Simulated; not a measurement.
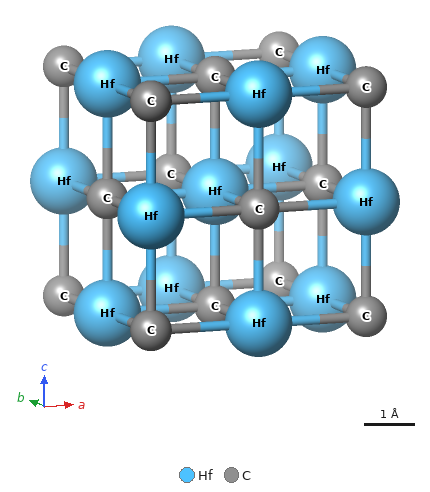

Figure 1. The input geometry (ball-and-stick view of the cell 4 times as large as that of the calculation, set on its symmetry axes, seen slightly off an axis). Near neighbours in the crystal (not all of them lie inside the picture): Hf has 6 C at 2.33 Å; C has 6 Hf at 2.33 Å.

## Run report: HfC, field-gradient calculation

HfC (Fm-3m, 2 atoms in the cell), computed with DFT, PBE, plane-wave PAW, default files, scalar-relativistic, no spin polarisation.

The structure derives from an entry of the Crystallography Open Database.

### The input
```yaml
crystal:
  lattice:
    - [0.0, 2.325, 2.325]
    - [2.325, 0.0, 2.325]
    - [2.325, 2.325, 0.0]
  atoms:
    - { symbol: Hf, position: [0.5, 0.5, 0.5] }
    - { symbol: C, position: [0.0, 0.0, 0.0] }
kpoints:
  mp_grid: { grid: [10, 10, 10] }
scf:
  occupations: { method: fermi_dirac, width: 0.02 }
hamiltonian:
  xc: pbe
  pseudopotentials: { kind: paw }
output:
  forces: true
  stress: true
  populations: true
  efg: { quadrupole_moments_barn: { Hf: 3.365 }, contact_densities: true }
  write_density: true
  write_potential: true
  elf: true
  volumetric_format: npy
```

Run on 1 thread of Arm Neoverse V2, 112 GiB of memory available, shared host.

Launched with:
```bash
dft run input.yaml --threads 1 --pin off --max-ram 3072MiB --backend cpu --events-out ev --progress --plain --runs-dir out
```

### Output
```
Hf: output.efg is read without spin–orbit coupling, which moves field gradients at and beside such atoms by some per cent and up to a factor of two; PAW files take it under magnetization.noncollinear and magnetization.spin_orbit
Engine: dft, aarch64-unknown-linux-gnu
Pseudopotentials: kind: paw
Pseudopotential: Hf, paw, valence charge 26, recommended cutoff 420 eV (normal), Hf.paw
Pseudopotential: C, paw, valence charge 4, recommended cutoff 420 eV (normal), C.paw
Functional definition: PBE
  parameter kappa = 0.804
  parameter beta = 0.06672455060314922
  exchange = pbe_x(kappa = kappa, mu = beta*pi^2/3)
  correlation = pbe_c(beta = beta)
Crystal: 2 atoms, lattice volume = 25.136 Å³
Basis set: ecut = 420 eV, 531 PW (Γ), exchange–correlation on 48×48×48 points (8 copies of the dense FFT grid, shifted against one another)
Bands: 19, of which v1, the nominal top of the filled ones, is band 15 counted from 1 (14 counted from 0)
Symmetry: 48 space group operations
Space group: Fm-3m (ITA 225), of the structure as read, at distance tolerance 2.9e-5 Å
k-points: 47 of 1000
Non-local potential: Hf, projectors of the file, l = 0: 3, l = 1: 2, l = 2: 2, l = 3: 3
Non-local potential: C, projectors of the file, l = 0: 2, l = 1: 2, l = 2: 1
PAW form: soft (Blöchl's): semilocal exchange-correlation on the pseudo side does not see the compensation charge
PAW one-centre angular grid: Hf, 590 points (default); XC on 64 Gauss nodes
PAW one-centre angular grid: C, 110 points (default); XC on 64 Gauss nodes
Initial density: superposition of atomic densities (neutral atoms: chi_scale 0, normalization atom), corrected by the library's trained network
Initial wavefunctions: pseudopotential atomic-orbital guess
Functional: x = pbe(κ = 0.804, μ = 0.2195149727645171), c = pbe(β = 0.06672455060314922)
SCF iter   1: F=—  HF=-15974.139411 eV  |F-HF|=—  |Δ(HF+E_count)|=         —  Δρ=1.60e-3  dr2=6.47e-4  ethr=1.77e-3  ⟨swp⟩=5.2  Hψ=3767  notcnv=0
preconditioner: auto → none  [insulator: Δε(μ)=0.136 eV  Ē_g=18.157 eV  σ=0.020 eV  W_gap=0.63  n_scr=14 (ndim 8)  ℏωp=39.2 eV  f_vac=0.000  D(μ)=0.39/eV (n_scr^D=0)  ε∞_Penn≈5.7]
SCF iter   2: F=—  HF=-15974.139251 eV  |F-HF|=—  |Δ(HF+E_count)|=   1.60e-4  Δρ=6.24e-4  dr2=5.49e-5  ethr=2.16e-6  ⟨swp⟩=2.3  Hψ=2020  notcnv=0  defer=1
SCF iter   3: F=—  HF=-15974.139268 eV  |F-HF|=—  |Δ(HF+E_count)|=   1.75e-5  Δρ=2.32e-4  dr2=4.65e-6  ethr=1.83e-7  ⟨swp⟩=2.1  Hψ=1613  notcnv=0  defer=1
SCF iter   4: F=—  HF=-15974.139266 eV  |F-HF|=—  |Δ(HF+E_count)|=   2.22e-6  Δρ=9.85e-5  dr2=6.90e-7  ethr=1.55e-8  ⟨swp⟩=2.1  Hψ=1612  notcnv=0  defer=1
iter 5 did not close the SCF: its close was put off for the readings that it lacked (scf_convergence_deferred on its scf_iter line)
SCF iter   5: F=-15974.139267 eV  HF=-15974.139267 eV  |F-HF|=4.35e-9  |Δ(HF+E_count)|=   6.67e-7  Δρ=1.33e-5  dr2=1.45e-8  ethr=2.30e-9  ⟨swp⟩=2.6  Hψ=1592  notcnv=0  defer=1
SCF iter   6: F=-15974.139267 eV  HF=-15974.139267 eV  |F-HF|=1.44e-9  |Δ(HF+E_count)|=   8.54e-9  Δρ=2.56e-6  dr2=7.41e-10  ethr=4.84e-11  ⟨swp⟩=8.0  Hψ=6407  notcnv=0
SCF 1 converged in 6 iterations: F = -15974.139267 eV  dr2 = 7.41e-10
  greatest PAW one-centre occupation: 0.998 electrons in one spin orbital (limit 2), on the Hf atom at site 0 (counted from 0), in its partial waves of l = 0
```

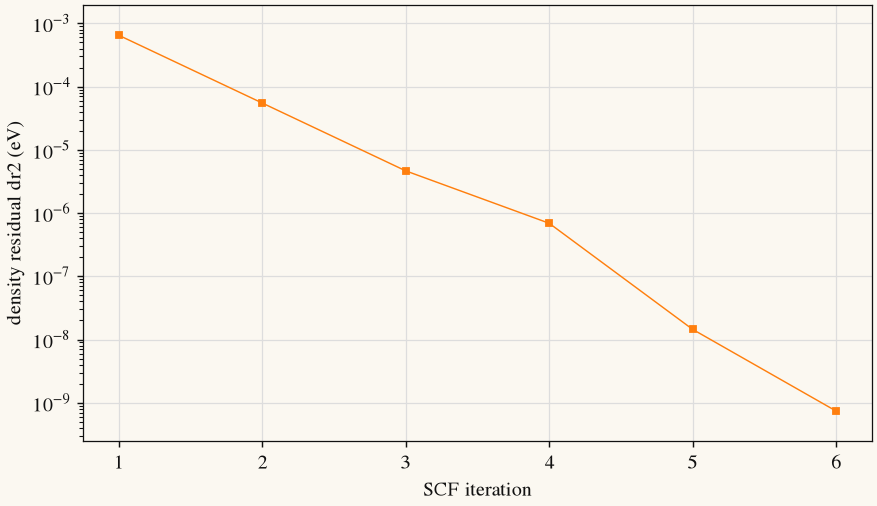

Figure 2. Convergence of the self-consistent field: density residual dr2 against the SCF iteration. The residual falls at every step.

```
SCF converged after 6 iterations
Free energy (F): -15974.139267 eV
Harris-Foulkes:  -15974.139267 eV  (|F-HF|=1.44e-9)
Internal energy: -15974.138804 eV  (E = F + TS)
E sigma→0 (E₀):  -15974.139035 eV
Entropy (-TS):   -0.000462 eV (-0.231 meV/atom)
Fermi energy:    20.170809 eV
--- Per-component energies (eV) ---
  E_band       = 111.731436
  E_kinetic    = 511.404525
  E_local      = -4987.017498  (includes V_loc(G=0)·N_el)
  E_nonlocal   = -1216.949837
  E_hartree    = 2357.517834
  E_xc         = -348.951957
  E_vxc        = -326.995142  (∫ρ·V_xc dr)
  E_paw        = -7026.701407  (= ΣΔE_a)
  E_vpaw       = 1416.254572  (= ΣTr[D̂ρ^β])
  E_aug_tail   = 0.000006  (compensation charges beyond the density's cutoff)
  E_ewald      = -5263.440471
  E_smearing   = -0.000462  (= −TS)
  E_closure    = 0.000000  (closes the sum)
  Σ components = -15974.139267   (vs F -15974.139267, Δ=0.00e0)
--- Forces (eV/Å), atoms counted from 1 ---
  atom   1  Hf     0.00000000     0.00000000     0.00000000
  atom   2  C     -0.00000000     0.00000000    -0.00000000
  max |Σ_I F_I| component: 4.01e-29 eV/Å
--- Stress (GPa, compression-positive) ---
        0.208663      -0.000000       0.000000
        0.000000       0.208663       0.000000
       -0.000000      -0.000000       0.208663
  P = ⅓ Tr σ = 0.2087 GPa (2.087 kbar)
--- PAW observables at the nuclei: V_zz in 10²¹ V/m², potentials from the cell's mean, atoms counted from 1 ---
  atom   1  Hf V_zz =    +0.000000   η = 0.0000   by run symmetry: forbidden   C_q = +0.0000 MHz
            electrostatic potential = -14184.629686 V   contact ρ = 7528570.248791 e/Å³
  atom   2  C  V_zz =    -0.000000   η = 0.0000   by run symmetry: forbidden
            electrostatic potential = -427.564645 V   contact ρ = 869.109821 e/Å³
--- Band table (eV; the first three rows and the last of 47) ---
  k-point 0: bands = ["-40.9991", "-9.4539", "-9.4539", "-9.4539", "7.7971", "9.0383", "9.0467", "9.0467", "9.0467", "9.1276", "9.1276", "9.1276", "21.1694", "21.1694", "21.1694", "21.4908", "21.4908", "21.4908", "23.4909"]
  k-point 1: bands = ["-40.9953", "-9.5227", "-9.4605", "-9.4605", "8.0377", "9.0419", "9.0525", "9.0525", "9.0538", "9.1222", "9.1222", "9.1278", "19.7775", "20.1603", "20.1603", "21.9056", "21.9056", "22.2875", "24.5981"]
  k-point 2: bands = ["-40.9852", "-9.6982", "-9.4778", "-9.4778", "8.6480", "9.0520", "9.0678", "9.0678", "9.1089", "9.1089", "9.1284", "9.1378", "17.9970", "18.9064", "18.9064", "22.6481", "22.6481", "22.8318", "26.5803"]
  k-point 46: bands = ["-40.9453", "-9.9247", "-9.8131", "-9.6975", "9.0315", "9.0710", "9.0754", "9.0755", "9.0965", "9.1027", "9.1027", "10.4235", "17.3726", "17.3753", "17.4834", "22.7836", "24.7699", "26.8478", "27.0563"]
--- Löwdin populations: 2 sites ---
  site symbol       q [e]
     0     Hf     25.2386
     1      C      4.7222
  spilling = 0.001308 (of n_electrons = 30.000000)
```

### File populations.tsv
```
# site	symbol	l	j	q
# orbitals = lowdin
# n_electrons = 30.000000
# spilling = 0.001308
0	Hf	0_5S	-	1.950788
0	Hf	0_6S	-	0.463172
0	Hf	1_5P	-	5.984551
0	Hf	2_5D	-	2.850518
0	Hf	3_4F	-	13.989571
1	C	0_2S	-	1.284528
1	C	1_2P	-	3.437629
```

### File rho_z.tsv
```
# z_ang	rho[e/angstrom^3]
# format = dft-planar-average/11
# lattice	0.000000000	2.325000000	2.325000000
# lattice	2.325000000	0.000000000	2.325000000
# lattice	2.325000000	2.325000000	0.000000000
# sites	2
# site	72	2.325000000	2.325000000	2.325000000
# site	6	0.000000000	0.000000000	0.000000000
0.000000	4.909633e-1
0.137002	4.877604e-1
0.274004	4.794944e-1
0.411006	4.730207e-1
0.548008	4.860024e-1
0.685010	5.491242e-1
0.822012	7.018320e-1
0.959014	9.792897e-1
1.096016	1.390436e0
1.233017	1.895450e0
1.370019	2.399540e0
1.507021	2.776355e0
1.644023	2.916427e0
1.781025	2.776355e0
1.918027	2.399540e0
2.055029	1.895450e0
2.192031	1.390436e0
2.329033	9.792897e-1
2.466035	7.018320e-1
2.603037	5.491242e-1
2.740039	4.860024e-1
2.877041	4.730207e-1
3.014043	4.794944e-1
3.151045	4.877604e-1
```

### File v_z.tsv
```
# z_ang	v_es[eV]	v_tot[eV]
# format = dft-planar-average/11
# xc	pbe
# density_cutoff_ev	1680
# datasets	Hf=:simpson_from_first_knot:soft	C=:simpson_from_first_knot:soft
# lattice	0.000000000	2.325000000	2.325000000
# lattice	2.325000000	0.000000000	2.325000000
# lattice	2.325000000	2.325000000	0.000000000
# sites	2
# site	72	2.325000000	2.325000000	2.325000000
# site	6	0.000000000	0.000000000	0.000000000
0.000000	1.247661e1	5.848965e-1
0.137002	1.270725e1	8.599705e-1
0.274004	1.327287e1	1.504384e0
0.411006	1.389129e1	2.151332e0
0.548008	1.422010e1	2.422686e0
0.685010	1.396943e1	2.023608e0
0.822012	1.304404e1	8.720602e-1
0.959014	1.168141e1	-7.886450e-1
1.096016	1.032289e1	-2.536650e0
1.233017	9.222271e0	-4.094945e0
1.370019	8.454742e0	-5.293307e0
1.507021	8.012772e0	-6.039115e0
1.644023	7.869733e0	-6.292062e0
1.781025	8.012772e0	-6.039115e0
1.918027	8.454742e0	-5.293307e0
2.055029	9.222271e0	-4.094945e0
2.192031	1.032289e1	-2.536650e0
2.329033	1.168141e1	-7.886450e-1
2.466035	1.304404e1	8.720602e-1
2.603037	1.396943e1	2.023608e0
2.740039	1.422010e1	2.422686e0
2.877041	1.389129e1	2.151332e0
3.014043	1.327287e1	1.504384e0
3.151045	1.270725e1	8.599705e-1
```

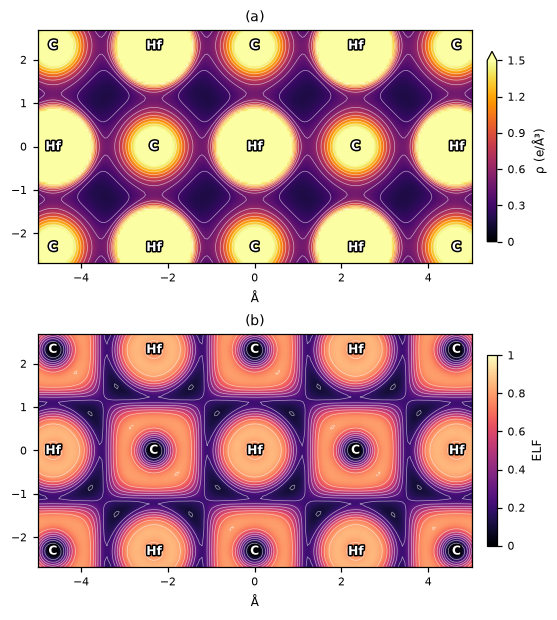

Figure 3. (a) valence pseudo-density; (b) ELF on the (010) plane of the conventional cell. Hf–C (2.33 Å): ρ is about 0.49 e/Å³ halfway; the ELF is about 0.25 at the midpoint. Away from the nuclei the density in this plane falls to 0.18 e/Å³ at its lowest. The strong features right at Hf lie inside the PAW spheres (semicore, d or f shells) and say nothing about bonding. In a PAW calculation such maps are meaningful between the atoms, not at the nuclei.

### Summary

| quantity | value |
| --- | --- |
| outcome | converged |
| space group (tolerance 0.01 Å) | Fm-3m (225) |
| electrons treated | 30 |
| free energy | −15974.1393 eV |
| Fermi energy | 20.171 eV |
| pressure | 0.21 GPa |
| field gradient V_zz (10²¹ V/m²) | zero at all sites |
| largest force (length of the vector) | under 0.001 eV/Å |
| wall time | 3.7 s |
| peak memory | 0.38 GiB |

### Remarks

Warnings of the run: the field gradients leave out spin–orbit coupling. Spin–orbit coupling is left out, which matters for Hf.
